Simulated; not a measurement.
# How the atoms sit in TlBr

TlBr in the cubic space group Fm3̄m, a = 6.422 Å. This is the relaxed structure, by LDA.

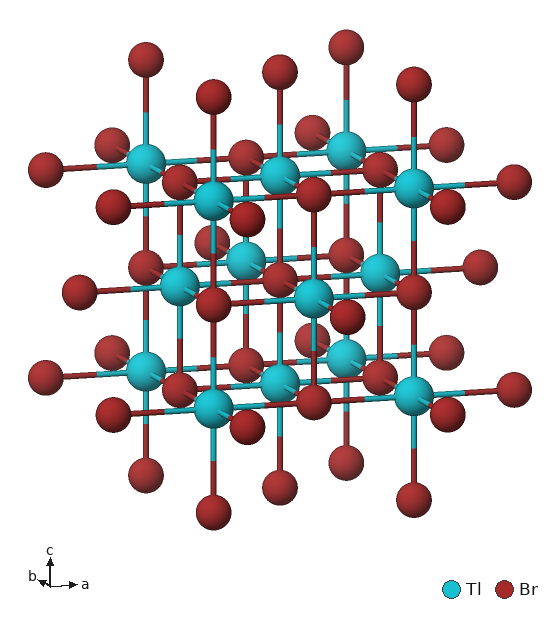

Atoms beyond the cell are drawn where they complete the neighbours of those inside.

## Exercises

1. How many Br atoms surround each Tl, and how are they arranged?
2. And seen from Br: to which atoms is it bound?
3. Which formula do these two numbers give?

## Answers

1. Six Br, at the corners of a regular octahedron, 3.21 Å away.
2. To six Tl.
3. Each Tl has 6 bonds to Br and each Br has 6 to Tl, so there is 6/6 = 1 Br for each Tl: TlBr.

This is not the usual form of TlBr, which has the space group Pm3̄m.

Run time: 1.3 s on 4 threads of Arm Neoverse V2, shared host (cell relaxation, LDA, TlBr, 2 atoms, k-mesh 8×8×8, cutoff 420 eV).
